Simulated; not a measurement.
# Neighbours in SF₆, shell by shell

SF₆ (space group Im3̄m, No. 229); a = 6.321 Å. Cell and atoms were relaxed with PBEsol.

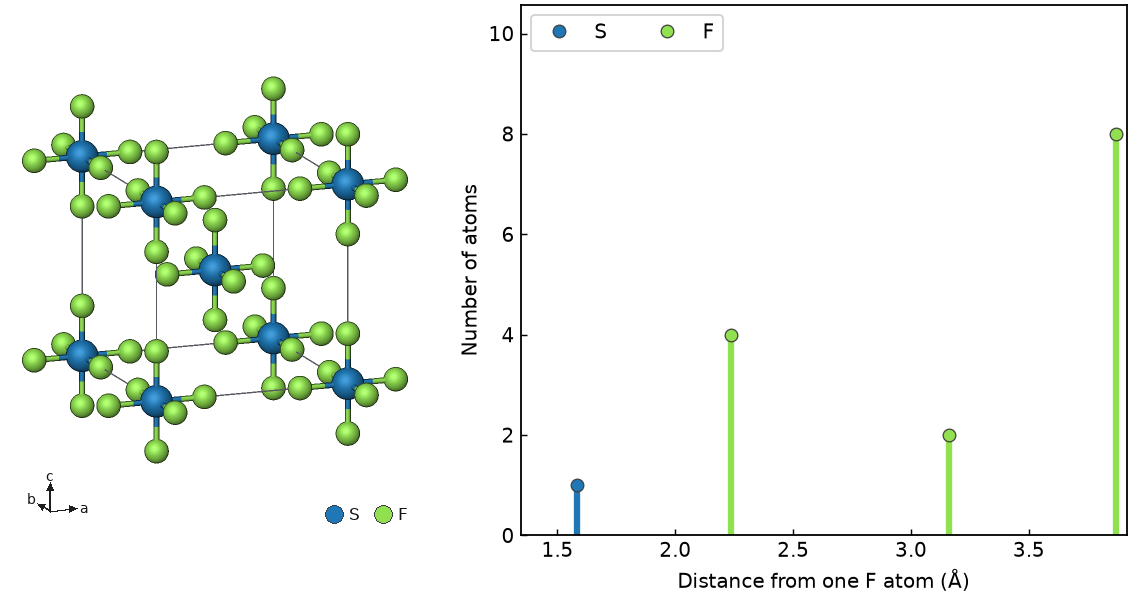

Counting outward from one F, the atoms come in shells: 1 S at 1.58 Å, 4 F at 2.24 Å, 2 F at 3.16 Å and 8 F at 3.87 Å. A pair distribution function has its peaks at these distances, each broadened by the atoms' motion. The nearest other F atoms lie 2.24 Å away, 1.41 times as far as the first shell.

| distance (Å) | element | atoms |
| --- | --- | --- |
| 1.582 | S | 1 |
| 2.237 | F | 4 |
| 3.160 | F | 2 |
| 3.869 | F | 8 |

The run says nothing on whether this crystal structure is the stable one.

The run (cell relaxation, PBEsol, SF6, 7 atoms, k-mesh 4×4×4, cutoff 420 eV) took 5.6 s on 4 threads of Intel Xeon Platinum 8488C (Sapphire Rapids), shared host.
